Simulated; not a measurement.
**GeH₃F (singlet): correlated methods under varied settings at distance Ge1–F2 = 3.896 Å**

What do other methods and options give for GeH₃F (singlet) at this geometry, and how long do they take?

Computed with an electronic-structure code, Gaussian basis. Level: the settings change from run to run.

36 further runs of the same task are left out: 7 for a known fault of the program, 1 for a mislabelled method, 26 that didn't finish, 2 set aside as unsound or not needed.

**1. The system**

The geometry derives from a PBE0/def2-TZVP stationary point (not a proven minimum). One bond is set to the value named and the two fragments are kept rigid. No spin-orbit coupling is included. The filled d shell of Ge may be among the frozen orbitals whatever the setting's name suggests; the logs give the count.

5 atoms, charge 0, spin multiplicity 1.

Atoms are counted from 1 here; the program's logs count them from 0.

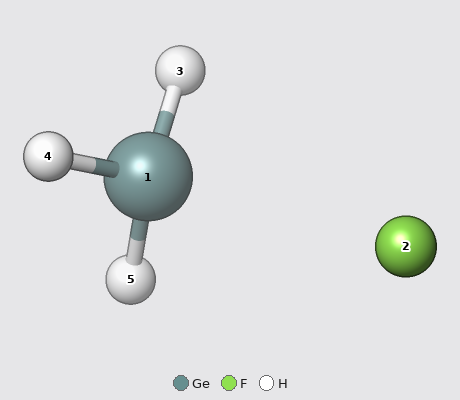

The geometry (germanium teal, fluorine green, hydrogen white); atoms are numbered from 1 in the order of the file.

**2. CCSD on RHF/cc-pVDZ**

File in.yaml:

```yaml
crystal:
  periodic: [false, false, false]
  atoms:
    - {symbol: Ge, position_ang: [-0.768186, -0.005495, 0.003531]}
    - {symbol: F, position_ang: [3.127673, 0.022373, -0.014377]}
    - {symbol: H, position_ang: [-1.207611, 1.463370, 0.006471]}
    - {symbol: H, position_ang: [-1.185959, -0.745326, 1.279769]}
    - {symbol: H, position_ang: [-1.197690, -0.743733, -1.269732]}
basis:
  gaussian: {orbitals: cc-pVDZ}
magnetization: {spin_polarized: false}
correlation: {method: ccsd, electrons: outside_noble_gas}
output: {forces: true}
```

On the command line:

```
$ dft run in.yaml --threads 1 --pin off --events-out ev --progress --plain --max-ram 2393MiB
```

The program printed, shortened:

```text
Functional definition: HF
  name "HF"
  cite "Fock, Z. Phys. 61, 126 (1930) doi:10.1007/BF01340294"
  parent pbe
[...]
585 factors; integrals over basis functions are off by at most 1.0e-3 eV
[...]
mean field -59219.53805921 eV, -2176.2778832315 hartree, gradient 1.8e-6 eV, S^2 0.000000; 0 other end points of the search recorded, 0 dependent functions left out; unrestricted orbitals would lower it
[...]
unrestricted determinant -59223.13424800 eV, -2176.4100407319 hartree, S^2 1.0000
15 core orbitals not correlated: weight in the atoms' cores, before any rotation towards them, 1.000 or more for the frozen orbitals, at most 0.000 for the correlated occupied ones
reference -59219.53805921 eV, -2176.2778832315 hartree; 7, 7 occupied and 34, 34 virtual orbitals, 585 factors
second order -8.78192247 eV of doubles, -0.00000000 eV of singles
cycle   1  -8.39217304 eV  change   -4.3e-1 eV  update   2.5e-1
[...]
cycle  28  -10.09339027 eV  change    1.7e-6 eV  update   5.5e-7
WARN: these amplitudes may be one of several solutions (largest doubles amplitude 0.82, level shift 4.65 eV)
[...]
Total energy: -59229.63144948 eV, -2176.6488084823 hartree
Atom 0 at    -0.768186    -0.005495     0.003531 Å, force     0.579230     0.004142    -0.002663 eV/Å
Atom 1 at     3.127673     0.022373    -0.014377 Å, force    -0.610127    -0.004364     0.002805 eV/Å
Atom 2 at    -1.207611     1.463370     0.006471 Å, force     0.009539     0.106342     0.000023 eV/Å
Atom 3 at    -1.185959    -0.745326     1.279769 Å, force     0.011103    -0.053117     0.091949 eV/Å
Atom 4 at    -1.197690    -0.743733    -1.269732 Å, force     0.010256    -0.053002    -0.092113 eV/Å
Dipole moment:    -0.235132    -0.001682     0.001081 e Å
```

Run time: 2.2 s. Hardware: 1 thread of Intel Xeon 6975P-C, shared host.

From the report: correlation -10.0934 eV; T1 0.160; largest double amplitude 0.82. The report flags that the cluster equations may have other roots.

**3. CCSD(T)/cc-pVDZ**

Edit in.yaml of step 2 so:

```diff
@@ -11,3 +11,3 @@
 magnetization: {spin_polarized: false}
-correlation: {method: ccsd, electrons: outside_noble_gas}
-output: {forces: true}
+hamiltonian: {xc: {name: PBE}}
+correlation: {method: ccsd_t, electrons: valence}
```

Launched as before.

The program printed, shortened:

```text
Functional definition: PBE
  name "PBE"
  cite "Perdew, Burke & Ernzerhof, Phys. Rev. Lett. 77, 3865 (1996) doi:10.1103/PhysRevLett.77.3865"
  parent pbe
[...]
585 factors; integrals over basis functions are off by at most 1.0e-3 eV
[...]
mean field -59267.02723821 eV, -2178.0230783704 hartree, gradient 2.2e-6 eV, S^2 0.000000; 2 other end points of the search recorded, 0 dependent functions left out; unrestricted orbitals would lower it
[...]
unrestricted determinant -59223.13424799 eV, -2176.4100407315 hartree, S^2 1.0000
10 core orbitals not correlated: weight in the atoms' cores, before any rotation towards them, 1.000 or more for the frozen orbitals, at most 0.000 for the correlated occupied ones
reference -59218.18555927 eV, -2176.2281797753 hartree; 12, 12 occupied and 34, 34 virtual orbitals, 585 factors
second order -11.68789751 eV of doubles, -1.36273393 eV of singles
cycle   1  -10.42639618 eV  change    -1.3e0 eV  update   9.9e-2
[...]
cycle  17  -11.92548627 eV  change    1.3e-6 eV  update   1.8e-6
perturbative correction -1.22604982 eV, -0.0450564999 hartree
WARN: these amplitudes may be one of several solutions (largest doubles amplitude 0.59, level shift 10.28 eV)
Total energy: -59231.33709536 eV, -2176.7114898122 hartree
```

Run time: 2.1 s. Hardware: 1 thread of Intel Xeon 6975P-C, shared host.

From the report: correlation -13.1515 eV; T1 0.040; largest double amplitude 0.59. The orbitals are Kohn-Sham ones, so correlation energy and T1 don't compare with those on Hartree-Fock orbitals. The report flags that the cluster equations may have other roots.

**4. CASCI(2,2)/6-31G**

Edit in.yaml of step 3 so:

```diff
@@ -9,5 +9,3 @@
 basis:
-  gaussian: {orbitals: cc-pVDZ}
-magnetization: {spin_polarized: false}
-hamiltonian: {xc: {name: PBE}}
-correlation: {method: ccsd_t, electrons: valence}
+  gaussian: {orbitals: 6-31G}
+correlation: {active_space: {window: {electrons: 2, orbitals: 2}, fixed_orbitals: true}}
```

Same command.

The program printed:

```text
Functional definition: HF
  name "HF"
  cite "Fock, Z. Phys. 61, 126 (1930) doi:10.1007/BF01340294"
  parent pbe
  exchange = exact_x
  correlation = 0
422 factors; integrals over basis functions are off by at most 4.6e-4 eV
mean field evaluation 1: about -59206.7891 eV, gradient 4.1e1 eV
mean field evaluation 2: about -59206.7895 eV, gradient 4.1e1 eV
mean field evaluation 4: about -59209.0316 eV, gradient 2.2e1 eV
mean field evaluation 8: about -59210.3856 eV, gradient 1.8e0 eV
mean field evaluation 16: about -59210.4238 eV, gradient 5.1e-4 eV
mean field -59210.42380756 eV, -2175.9429406612 hartree, gradient 8.0e-6 eV, S^2 0.000000; 0 other end points of the search recorded, 0 dependent functions left out
reference -59210.42380756 eV, -2175.9429406612 hartree; 22, 22 occupied and 22, 22 virtual orbitals, 422 factors
state -59212.26979779 eV, -2176.0107795509 hartree
Total energy: -59212.26979779 eV, -2176.0107795509 hartree
```

Run time: 0.24 s. Hardware: 1 thread of Intel Xeon 6975P-C, shared host.

From the report: 4 determinants; active occupations 1.36, 0.64.

**5. NEVPT2(4,3)/cc-pVDZ**

Edit in.yaml of step 4 so:

```diff
@@ -9,3 +9,5 @@
 basis:
-  gaussian: {orbitals: 6-31G}
-correlation: {active_space: {window: {electrons: 2, orbitals: 2}, fixed_orbitals: true}}
+  gaussian: {orbitals: cc-pVDZ}
+correlation: {method: sc_nevpt2, electrons: outside_noble_gas, active_space: {window: {electrons: 4, orbitals: 3}, states: [{multiplicity: 1, weights: [1, 1]}]}}
+scf: {lower_state_search: light}
+output: {forces: true}
```

Same command.

The program printed, shortened:

```text
Functional definition: HF
  name "HF"
  cite "Fock, Z. Phys. 61, 126 (1930) doi:10.1007/BF01340294"
  parent pbe
[...]
1026 factors; integrals over basis functions are off by at most 1.7e-7 eV
[...]
mean field -59219.53815139 eV, -2176.2778866190 hartree, gradient 3.3e-6 eV, S^2 0.000000; 0 other end points of the search recorded, 0 dependent functions left out; unrestricted orbitals would lower it
reference -59219.53815139 eV, -2176.2778866190 hartree; 22, 22 occupied and 34, 34 virtual orbitals, 1026 factors
state -59223.01225813 eV, -2176.4055576868 hartree
state -59222.94980014 eV, -2176.4032623978 hartree
state -59223.01225813 eV, -2176.4055576868 hartree; corrected -59229.39561271 eV, -2176.6401416408 hartree
state -59222.94980014 eV, -2176.4032623978 hartree; corrected -59229.31567192 eV, -2176.6372038708 hartree
[...]
WARN: the results are in doubt because close orbitals or states may skew the forces
Total energy: -59229.35564231 eV, -2176.6386727558 hartree
Atom 0 at    -0.768186    -0.005495     0.003531 Å, force     0.314450     0.000689    -0.001446 eV/Å
Atom 1 at     3.127673     0.022373    -0.014377 Å, force    -0.085629    -0.000415     0.000394 eV/Å
Atom 2 at    -1.207611     1.463370     0.006471 Å, force    -0.076535     0.048210     0.000382 eV/Å
Atom 3 at    -1.185959    -0.745326     1.279769 Å, force    -0.075944    -0.024269     0.043578 eV/Å
Atom 4 at    -1.197690    -0.743733    -1.269732 Å, force    -0.076342    -0.024215    -0.042907 eV/Å
Dipole moment:    -0.020791    -0.000031     0.000096 e Å
In doubt: close orbitals or states may skew the forces
```

Wall time 3.5 s (1 thread of Intel Xeon 6975P-C, shared host).

From the report: 9 determinants; active occupations (of the averaged states) 1.52, 1.50, 0.98. Mind the lines of doubt at the end of the log.

**6. CASSCF(6,4)/cc-pVDZ**

Edit in.yaml of step 5 so:

```diff
@@ -10,4 +10,3 @@
   gaussian: {orbitals: cc-pVDZ}
-correlation: {method: sc_nevpt2, electrons: outside_noble_gas, active_space: {window: {electrons: 4, orbitals: 3}, states: [{multiplicity: 1, weights: [1, 1]}]}}
-scf: {lower_state_search: light}
-output: {forces: true}
+correlation: {active_space: {window: {electrons: 6, orbitals: 4}}}
+accuracy: high
```

The command is unchanged.

The program printed:

```text
Functional definition: HF
  name "HF"
  cite "Fock, Z. Phys. 61, 126 (1930) doi:10.1007/BF01340294"
  parent pbe
  exchange = exact_x
  correlation = 0
1114 factors; integrals over basis functions are off by at most 7.1e-8 eV
mean field evaluation 1: about -59215.8208 eV, gradient 4.2e1 eV
mean field evaluation 2: about -59215.8292 eV, gradient 4.2e1 eV
mean field evaluation 4: about -59218.1316 eV, gradient 2.2e1 eV
mean field evaluation 8: about -59219.4858 eV, gradient 3.1e0 eV
mean field evaluation 16: about -59219.5382 eV, gradient 1.2e-7 eV
mean field -59219.53815154 eV, -2176.2778866243 hartree, gradient 7.9e-8 eV, S^2 0.000000; 0 other end points of the search recorded, 0 dependent functions left out
reference -59219.53815154 eV, -2176.2778866243 hartree; 22, 22 occupied and 34, 34 virtual orbitals, 1114 factors
state -59223.03588517 eV, -2176.4064259644 hartree
Total energy: -59223.03588517 eV, -2176.4064259644 hartree
```

It took 8 s on 1 thread of Intel Xeon 6975P-C, shared host.

From the report: 16 determinants; active occupations 2.00, 2.00, 1.18, 0.82.

**7. CCSD on UHF/cc-pVDZ**

Edit in.yaml of step 6 so:

```diff
@@ -10,3 +10,6 @@
   gaussian: {orbitals: cc-pVDZ}
-correlation: {active_space: {window: {electrons: 6, orbitals: 4}}}
+magnetization: {spin_polarized: true, initial_magnetization: 0}
+correlation: {method: ccsd, electrons: outside_noble_gas}
 accuracy: high
+scf: {lower_state_search: full}
+output: {forces: true}
```

Same command.

The program printed, shortened:

```text
Functional definition: HF
  name "HF"
  cite "Fock, Z. Phys. 61, 126 (1930) doi:10.1007/BF01340294"
  parent pbe
[...]
1114 factors; integrals over basis functions are off by at most 7.1e-8 eV
[...]
mean field -59223.13434681 eV, -2176.4100443632 hartree, gradient 1.4e-8 eV, S^2 1.000038; 16 other end points of the search recorded, 0 dependent functions left out
determinant -59223.13434681 eV, -2176.4100443632 hartree, with singles and doubles -59230.44087219 eV, -2176.6785542182 hartree
determinant -59223.10896685 eV, -2176.4091116667 hartree, with singles and doubles -59230.40362780 eV, -2176.6771855121 hartree
determinant -59219.53815154 eV, -2176.2778866243 hartree, with singles and doubles -59228.80492529 eV, -2176.6184342785 hartree
determinant -59223.13434681 eV, -2176.4100443632 hartree, with singles and doubles -59230.44254618 eV, -2176.6786157361 hartree
[...]
reference -59223.13434681 eV, -2176.4100443632 hartree; 7, 7 occupied and 34, 34 virtual orbitals, 1114 factors
second order -6.31467398 eV of doubles, -0.00000000 eV of singles
cycle   1  -7.30819985 eV  change   -4.9e-7 eV  update   4.7e-6
[...]
cycle  20  -7.30820139 eV  change   3.6e-11 eV  update  9.8e-10
[...]
Total energy: -59230.44254820 eV, -2176.6786158106 hartree
Atom 0 at    -0.768186    -0.005495     0.003531 Å, force     0.390323     0.002790    -0.001794 eV/Å
Atom 1 at     3.127673     0.022373    -0.014377 Å, force    -0.103940    -0.000744     0.000478 eV/Å
Atom 2 at    -1.207611     1.463370     0.006471 Å, force    -0.096520     0.147307     0.000536 eV/Å
Atom 3 at    -1.185959    -0.745326     1.279769 Å, force    -0.094342    -0.074757     0.128553 eV/Å
Atom 4 at    -1.197690    -0.743733    -1.269732 Å, force    -0.095522    -0.074597    -0.127773 eV/Å
Dipole moment:    -0.043300    -0.000310     0.000199 e Å
```

Wall time 19 s (1 thread of Intel Xeon 6975P-C, shared host).

From the report: ⟨S²⟩ of the determinant 1.000 (pure singlet: 0.00); correlation -7.3082 eV; T1 0.012; largest double amplitude 0.05. The determinant is far from a pure spin state, so its energy mixes those of several spin states (harmless only where they are near-degenerate, as at dissociation).

**8. All runs side by side**

 † marks a result that the program doubts.

| level | correlated | functions | energy (eV) | time |
| --- | --- | --- | --- | --- |
| CCSD on RHF/cc-pVDZ † | outside noble gas | 56 | -59229.6314 | 2.2 s |
| CCSD(T)/cc-pVDZ (on PBE orbitals) † | valence | 56 | -59231.3371 | 2.1 s |
| CASCI(2,2)/6-31G |  | 44 | -59212.2698 | 0.24 s |
| NEVPT2(4,3)/cc-pVDZ (mean of several states) † | outside noble gas | 56 | -59229.3556 | 3.5 s |
| CASSCF(6,4)/cc-pVDZ |  | 56 | -59223.0359 | 8 s |
| CCSD on UHF/cc-pVDZ | outside noble gas | 56 | -59230.4425 | 19 s |

**9. Summary of results**

| quantity | value |
| --- | --- |
| runs | 6 |
| quickest | CASCI(2,2)/6-31G, 0.24 s |
| slowest | CCSD on UHF/cc-pVDZ, 19 s |

What this shows: Total energies in different bases, with other cores or another treatment of relativity can't be set against each other. CCSD on UHF/cc-pVDZ took 77 times as long as CASCI(2,2)/6-31G; the jobs differ in more than the method.
